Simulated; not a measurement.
# SnH3 (doublet): PBE, r2SCAN, PBE0, B3LYP, wB97M-V, B2PLYP, RPA-PBE over vertical spin and charge gaps, def2-SVP

How well do these functionals follow the top wave-function level for SnH3 (doublet) over vertical spin and charge gaps?

Computed with an electronic-structure code, Gaussian basis. Level: def2-SVP, all electrons in the functionals, frozen cores in the correlation of double hybrids and RPA.

The runs, in order: PBE, r2SCAN, PBE0, B3LYP, wB97M-V, B2PLYP, RPA-PBE, at charge 0, doublet; charge 0, quartet; charge 1, singlet; charge 1, triplet.

7 further runs of the same task are left out: 3 for a known fault of the program, 4 set aside as unsound or not needed.

### Step 1. What is computed

The geometry is a PBE0/def2-TZVP stationary point (not a proven minimum). No spin-orbit coupling is included. Elements past krypton take def2 core potentials.

4 atoms, charge 0, spin multiplicity 2.

Atoms are counted from 1 here; the program's logs count them from 0.

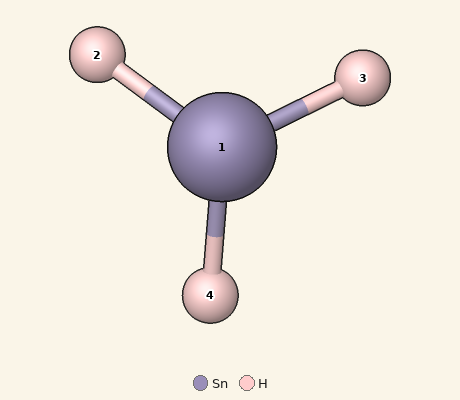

The geometry (tin purple, hydrogen pink); atoms are numbered from 1 in the order of the file.

Geometry (Å):

```xyz
4
H3Sn
Sn    0.0000    0.0000   -0.0140
H     1.6170    0.0135    0.5568
H    -0.8231    1.3949    0.5493
H    -0.7994   -1.4090    0.5484
```

No dispersion term is added; wB97M-V holds VV10 nonlocal correlation. B3LYP takes the VWN-RPA correlation.

The geometry shown and the zero of energy belong to the point charge 0, doublet. The yardstick, FCI, and other wave-function levels (R restricted, U unrestricted, valence and pair active spaces) come from earlier runs.

### Step 2. PBE, charge 0, doublet

File in.yaml:

```yaml
crystal:
  periodic: [false, false, false]
  atoms:
    - {symbol: Sn, position_ang: [0.000046, 0.000005, -0.014048]}
    - {symbol: H, position_ang: [1.617032, 0.013522, 0.556831]}
    - {symbol: H, position_ang: [-0.823095, 1.394937, 0.549273]}
    - {symbol: H, position_ang: [-0.799363, -1.408992, 0.548448]}
basis:
  gaussian: {orbitals: def2-SVP}
magnetization: {spin_polarized: true, initial_magnetization: 1}
hamiltonian: {xc: {name: PBE}}
output: {orbitals: {seedname: orbitals}}
```

On the command line:

```console
$ dft run in.yaml --threads 1 --pin off --events-out ev --progress --plain --max-ram 3968MiB --backend cpu
```

The program printed:

```text
Functional definition: PBE
  name "PBE"
  cite "Perdew, Burke & Ernzerhof, Phys. Rev. Lett. 77, 3865 (1996) doi:10.1103/PhysRevLett.77.3865"
  parent pbe
  parameter kappa = 0.804
  parameter beta = 0.06672455060314922
  exchange = pbe_x(kappa = kappa, mu = beta*pi^2/3)
  correlation = pbe_c(beta = beta)
465 factors; their error is unknown
mean field evaluation 1: about -5877.4528 eV, gradient 8.7e0 eV
mean field evaluation 2: about -5877.7698 eV, gradient 6.3e0 eV
mean field evaluation 4: about -5878.0993 eV, gradient 1.7e-1 eV
mean field evaluation 8: about -5878.0948 eV, gradient 9.4e-3 eV
mean field -5878.09477029 eV, -216.0159984924 hartree, gradient 2.6e-5 eV, S^2 0.750947; 0 other end points of the search recorded, 0 dependent functions left out
reference -5878.09480490 eV, -216.0159997642 hartree; 13, 12 occupied and 28, 29 virtual orbitals, 465 factors
Total energy: -5878.09480490 eV, -216.0159997642 hartree
```

It took 0.6 s on 1 thread of AMD EPYC 7R13, shared host.

From the report: ⟨S²⟩ of the determinant 0.751 (pure doublet: 0.75).

### Step 3. PBE, charge 0, quartet

Edit in.yaml of step 2 so:

```diff
@@ -9,3 +9,3 @@
   gaussian: {orbitals: def2-SVP}
-magnetization: {spin_polarized: true, initial_magnetization: 1}
+magnetization: {spin_polarized: true, initial_magnetization: 3}
 hamiltonian: {xc: {name: PBE}}
```

Launched as before.

The program printed (excerpt; [...] marks lines left out):

```text
Functional definition: PBE
  name "PBE"
  cite "Perdew, Burke & Ernzerhof, Phys. Rev. Lett. 77, 3865 (1996) doi:10.1103/PhysRevLett.77.3865"
  parent pbe
[...]
465 factors; their error is unknown
[...]
mean field -5871.13056742 eV, -215.7600687573 hartree, gradient 1.6e-5 eV, S^2 3.751950; 17 other end points of the search recorded, 0 dependent functions left out
reference -5871.13060425 eV, -215.7600701108 hartree; 14, 11 occupied and 27, 30 virtual orbitals, 465 factors
Total energy: -5871.13060425 eV, -215.7600701108 hartree
```

It took 5.5 s on 1 thread of AMD EPYC 7R13, shared host.

From the report: ⟨S²⟩ of the determinant 3.752 (pure quartet: 3.75).

From charge 0, doublet: +160.6 kcal/mol.

### Step 4. PBE, charge 1, singlet

Edit in.yaml of step 3 so:

```diff
@@ -9,3 +9,3 @@
   gaussian: {orbitals: def2-SVP}
-magnetization: {spin_polarized: true, initial_magnetization: 3}
+total_charge: 1
 hamiltonian: {xc: {name: PBE}}
```

Launched as before.

The program printed (excerpt; [...] marks lines left out):

```text
Functional definition: PBE
  name "PBE"
  cite "Perdew, Burke & Ernzerhof, Phys. Rev. Lett. 77, 3865 (1996) doi:10.1103/PhysRevLett.77.3865"
  parent pbe
[...]
465 factors; their error is unknown
[...]
mean field -5869.77318418 eV, -215.7101858436 hartree, gradient 5.3e-5 eV, S^2 0.000000; 0 other end points of the search recorded, 0 dependent functions left out
reference -5869.77321814 eV, -215.7101870916 hartree; 12, 12 occupied and 29, 29 virtual orbitals, 465 factors
Total energy: -5869.77321814 eV, -215.7101870916 hartree
```

Wall time 0.33 s (1 thread of AMD EPYC 7R13, shared host).

From charge 0, doublet: +191.9 kcal/mol.

### Step 5. PBE, charge 1, triplet

Edit in.yaml of step 4 so:

```diff
@@ -10,2 +10,3 @@
 total_charge: 1
+magnetization: {spin_polarized: true, initial_magnetization: 2}
 hamiltonian: {xc: {name: PBE}}
```

The command is unchanged.

The program printed (excerpt; [...] marks lines left out):

```text
Functional definition: PBE
  name "PBE"
  cite "Perdew, Burke & Ernzerhof, Phys. Rev. Lett. 77, 3865 (1996) doi:10.1103/PhysRevLett.77.3865"
  parent pbe
[...]
465 factors; their error is unknown
[...]
mean field -5866.87628593 eV, -215.6037267964 hartree, gradient 5.2e-7 eV, S^2 2.004449; 4 other end points of the search recorded, 0 dependent functions left out
reference -5866.87632208 eV, -215.6037281250 hartree; 13, 11 occupied and 28, 30 virtual orbitals, 465 factors
Total energy: -5866.87632208 eV, -215.6037281250 hartree
```

Run time: 1.9 s. Hardware: 1 thread of AMD EPYC 7R13, shared host.

From the report: ⟨S²⟩ of the determinant 2.004 (pure triplet: 2.00).

From charge 0, doublet: +258.7 kcal/mol.

### Step 6. r2SCAN, charge 0, doublet

Edit in.yaml of step 5 so:

```diff
@@ -9,5 +9,3 @@
   gaussian: {orbitals: def2-SVP}
-total_charge: 1
-magnetization: {spin_polarized: true, initial_magnetization: 2}
-hamiltonian: {xc: {name: PBE}}
-output: {orbitals: {seedname: orbitals}}
+magnetization: {spin_polarized: true, initial_magnetization: 1}
+hamiltonian: {xc: {name: r2SCAN}}
```

Same command.

The program printed (excerpt; [...] marks lines left out):

```text
Functional definition: r2SCAN
  name "r2SCAN"
  cite "Furness, Kaplan, Ning, Perdew & Sun, J. Phys. Chem. Lett. 11, 8208 (2020) doi:10.1021/acs.jpclett.0c02405"
  cite "Furness, Kaplan, Ning, Perdew & Sun, J. Phys. Chem. Lett. 11, 9248 (2020) doi:10.1021/acs.jpclett.0c03077"
  parent r2scan
[...]
465 factors; their error is unknown
[...]
mean field -5880.60756086 eV, -216.1083418425 hartree, gradient 5.5e-5 eV, S^2 0.752121; 0 other end points of the search recorded, 0 dependent functions left out
reference -5880.60757312 eV, -216.1083422931 hartree; 13, 12 occupied and 28, 29 virtual orbitals, 465 factors
Total energy: -5880.60757312 eV, -216.1083422931 hartree
```

Wall time 1.3 s (1 thread of AMD EPYC 7R13, shared host).

From the report: ⟨S²⟩ of the determinant 0.752 (pure doublet: 0.75).

### Step 7. r2SCAN, charge 0, quartet

Edit in.yaml of step 6 so:

```diff
@@ -9,3 +9,3 @@
   gaussian: {orbitals: def2-SVP}
-magnetization: {spin_polarized: true, initial_magnetization: 1}
+magnetization: {spin_polarized: true, initial_magnetization: 3}
 hamiltonian: {xc: {name: r2SCAN}}
```

Launched as before.

The program printed (excerpt; [...] marks lines left out):

```text
Functional definition: r2SCAN
  name "r2SCAN"
  cite "Furness, Kaplan, Ning, Perdew & Sun, J. Phys. Chem. Lett. 11, 8208 (2020) doi:10.1021/acs.jpclett.0c02405"
  cite "Furness, Kaplan, Ning, Perdew & Sun, J. Phys. Chem. Lett. 11, 9248 (2020) doi:10.1021/acs.jpclett.0c03077"
  parent r2scan
[...]
465 factors; their error is unknown
[...]
mean field -5873.54858811 eV, -215.8489293787 hartree, gradient 8.0e-6 eV, S^2 3.754472; 18 other end points of the search recorded, 0 dependent functions left out
reference -5873.54860157 eV, -215.8489298735 hartree; 14, 11 occupied and 27, 30 virtual orbitals, 465 factors
Total energy: -5873.54860157 eV, -215.8489298735 hartree
```

Wall time 12 s (1 thread of AMD EPYC 7R13, shared host).

From the report: ⟨S²⟩ of the determinant 3.754 (pure quartet: 3.75).

From charge 0, doublet: +162.8 kcal/mol.

### Step 8. r2SCAN, charge 1, singlet

Edit in.yaml of step 7 so:

```diff
@@ -9,3 +9,4 @@
   gaussian: {orbitals: def2-SVP}
-magnetization: {spin_polarized: true, initial_magnetization: 3}
+total_charge: 1
 hamiltonian: {xc: {name: r2SCAN}}
+output: {forces: true}
```

Launched as before.

The program printed (excerpt; [...] marks lines left out):

```text
Functional definition: r2SCAN
  name "r2SCAN"
  cite "Furness, Kaplan, Ning, Perdew & Sun, J. Phys. Chem. Lett. 11, 8208 (2020) doi:10.1021/acs.jpclett.0c02405"
  cite "Furness, Kaplan, Ning, Perdew & Sun, J. Phys. Chem. Lett. 11, 9248 (2020) doi:10.1021/acs.jpclett.0c03077"
  parent r2scan
[...]
465 factors; their error is unknown
[...]
Total energy: -5872.09568580 eV, -215.7955362036 hartree
Atom 0 at     0.000046     0.000005    -0.014048 Å, force    -0.008756    -0.000860     2.670141 eV/Å
Atom 1 at     1.617032     0.013522     0.556831 Å, force     0.252554     0.002399    -0.889228 eV/Å
Atom 2 at    -0.823095     1.394937     0.549273 Å, force    -0.123729     0.215418    -0.890393 eV/Å
Atom 3 at    -0.799363    -1.408992     0.548448 Å, force    -0.120069    -0.216958    -0.890520 eV/Å
Dipole moment:     0.000628     0.000062    -0.192566 e Å
```

Wall time 0.95 s (1 thread of AMD EPYC 7R13, shared host).

From charge 0, doublet: +196.3 kcal/mol.

### Step 9. r2SCAN, charge 1, triplet

Edit in.yaml of step 8 so:

```diff
@@ -10,2 +10,3 @@
 total_charge: 1
+magnetization: {spin_polarized: true, initial_magnetization: 2}
 hamiltonian: {xc: {name: r2SCAN}}
```

The command is unchanged.

The program printed:

```text
Functional definition: r2SCAN
  name "r2SCAN"
  cite "Furness, Kaplan, Ning, Perdew & Sun, J. Phys. Chem. Lett. 11, 8208 (2020) doi:10.1021/acs.jpclett.0c02405"
  cite "Furness, Kaplan, Ning, Perdew & Sun, J. Phys. Chem. Lett. 11, 9248 (2020) doi:10.1021/acs.jpclett.0c03077"
  parent r2scan
  parameter k0 = 0.174
  parameter k1 = 0.065
  parameter a1 = 4.9479
  exchange = r2scan_x(k0 = k0, k1 = k1, a1 = a1)
  correlation = r2scan_c
465 factors; their error is unknown
mean field evaluation 1: about -5868.7846 eV, gradient 6.9e0 eV
mean field evaluation 2: about -5866.7621 eV, gradient 1.5e1 eV
mean field evaluation 4: about -5869.1631 eV, gradient 3.6e0 eV
mean field evaluation 8: about -5869.3084 eV, gradient 6.5e-2 eV
mean field evaluation 16: about -5869.3045 eV, gradient 5.5e-4 eV
mean field evaluation 32: about -5869.2831 eV, gradient 3.0e-3 eV
mean field evaluation 64: about -5869.3045 eV, gradient 3.1e-4 eV
mean field -5869.30447746 eV, -215.6929611890 hartree, gradient 5.3e-7 eV, S^2 2.009805; 5 other end points of the search recorded, 0 dependent functions left out
the calculation of the forces begins
reference -5869.30449023 eV, -215.6929616584 hartree; 13, 11 occupied and 28, 30 virtual orbitals, 465 factors
Total energy: -5869.30449023 eV, -215.6929616584 hartree
Atom 0 at     0.000046     0.000005    -0.014048 Å, force    -2.694869    -0.022129    -2.308394 eV/Å
Atom 1 at     1.617032     0.013522     0.556831 Å, force     1.833827     0.015108     1.401960 eV/Å
Atom 2 at    -0.823095     1.394937     0.549273 Å, force     0.424229     0.746911     0.453436 eV/Å
Atom 3 at    -0.799363    -1.408992     0.548448 Å, force     0.436813    -0.739890     0.452999 eV/Å
Dipole moment:     0.233922     0.001919     0.207307 e Å
```

Run time: 6 s. Hardware: 1 thread of AMD EPYC 7R13, shared host.

From the report: ⟨S²⟩ of the determinant 2.010 (pure triplet: 2.00).

From charge 0, doublet: +260.7 kcal/mol.

### Step 10. PBE0, charge 0, doublet

Edit in.yaml of step 9 so:

```diff
@@ -9,5 +9,4 @@
   gaussian: {orbitals: def2-SVP}
-total_charge: 1
-magnetization: {spin_polarized: true, initial_magnetization: 2}
-hamiltonian: {xc: {name: r2SCAN}}
-output: {forces: true}
+magnetization: {spin_polarized: true, initial_magnetization: 1}
+hamiltonian: {xc: {name: PBE0}}
+output: {orbitals: {seedname: orbitals}}
```

Launched as before.

The program printed (excerpt; [...] marks lines left out):

```text
Functional definition: PBE0
  name "PBE0"
  cite "Adamo & Barone, J. Chem. Phys. 110, 6158 (1999) doi:10.1063/1.478522"
  cite "Perdew, Burke & Ernzerhof, Phys. Rev. Lett. 77, 3865 (1996) doi:10.1103/PhysRevLett.77.3865"
  parent pbe
[...]
495 factors; integrals over basis functions are off by at most 4.4e-4 eV
[...]
mean field -5878.52964055 eV, -216.0319796796 hartree, gradient 3.1e-5 eV, S^2 0.751242; 0 other end points of the search recorded, 0 dependent functions left out
reference -5878.52966650 eV, -216.0319806333 hartree; 13, 12 occupied and 28, 29 virtual orbitals, 495 factors
Total energy: -5878.52966650 eV, -216.0319806333 hartree
```

Wall time 0.97 s (1 thread of AMD EPYC 7R13, shared host).

From the report: ⟨S²⟩ of the determinant 0.751 (pure doublet: 0.75).

### Step 11. PBE0, charge 0, quartet

Edit in.yaml of step 10 so:

```diff
@@ -9,3 +9,3 @@
   gaussian: {orbitals: def2-SVP}
-magnetization: {spin_polarized: true, initial_magnetization: 1}
+magnetization: {spin_polarized: true, initial_magnetization: 3}
 hamiltonian: {xc: {name: PBE0}}
```

Launched as before.

The program printed (excerpt; [...] marks lines left out):

```text
Functional definition: PBE0
  name "PBE0"
  cite "Adamo & Barone, J. Chem. Phys. 110, 6158 (1999) doi:10.1063/1.478522"
  cite "Perdew, Burke & Ernzerhof, Phys. Rev. Lett. 77, 3865 (1996) doi:10.1103/PhysRevLett.77.3865"
  parent pbe
[...]
495 factors; integrals over basis functions are off by at most 4.4e-4 eV
[...]
mean field -5871.37879214 eV, -215.7691908478 hartree, gradient 1.6e-5 eV, S^2 3.753177; 8 other end points of the search recorded, 0 dependent functions left out
reference -5871.37881973 eV, -215.7691918617 hartree; 14, 11 occupied and 27, 30 virtual orbitals, 495 factors
Total energy: -5871.37881973 eV, -215.7691918617 hartree
```

Run time: 3 s. Hardware: 1 thread of AMD EPYC 7R13, shared host.

From the report: ⟨S²⟩ of the determinant 3.753 (pure quartet: 3.75).

From charge 0, doublet: +164.9 kcal/mol.

### Step 12. PBE0, charge 1, singlet

Edit in.yaml of step 11 so:

```diff
@@ -9,4 +9,4 @@
   gaussian: {orbitals: def2-SVP}
-magnetization: {spin_polarized: true, initial_magnetization: 3}
+total_charge: 1
 hamiltonian: {xc: {name: PBE0}}
-output: {orbitals: {seedname: orbitals}}
+output: {forces: true, orbitals: {seedname: orbitals}}
```

Same command.

The program printed (excerpt; [...] marks lines left out):

```text
Functional definition: PBE0
  name "PBE0"
  cite "Adamo & Barone, J. Chem. Phys. 110, 6158 (1999) doi:10.1063/1.478522"
  cite "Perdew, Burke & Ernzerhof, Phys. Rev. Lett. 77, 3865 (1996) doi:10.1103/PhysRevLett.77.3865"
  parent pbe
[...]
495 factors; integrals over basis functions are off by at most 4.4e-4 eV
[...]
Total energy: -5870.12264037 eV, -215.7230281215 hartree
Atom 0 at     0.000046     0.000005    -0.014048 Å, force    -0.008844    -0.000870     2.700978 eV/Å
Atom 1 at     1.617032     0.013522     0.556831 Å, force     0.245462     0.002342    -0.899533 eV/Å
Atom 2 at    -0.823095     1.394937     0.549273 Å, force    -0.120087     0.209251    -0.900661 eV/Å
Atom 3 at    -0.799363    -1.408992     0.548448 Å, force    -0.116532    -0.210723    -0.900784 eV/Å
Dipole moment:     0.000663     0.000065    -0.202891 e Å
```

It took 0.67 s on 1 thread of AMD EPYC 7R13, shared host.

From charge 0, doublet: +193.9 kcal/mol.

(Part 1 of 3 ends here.)
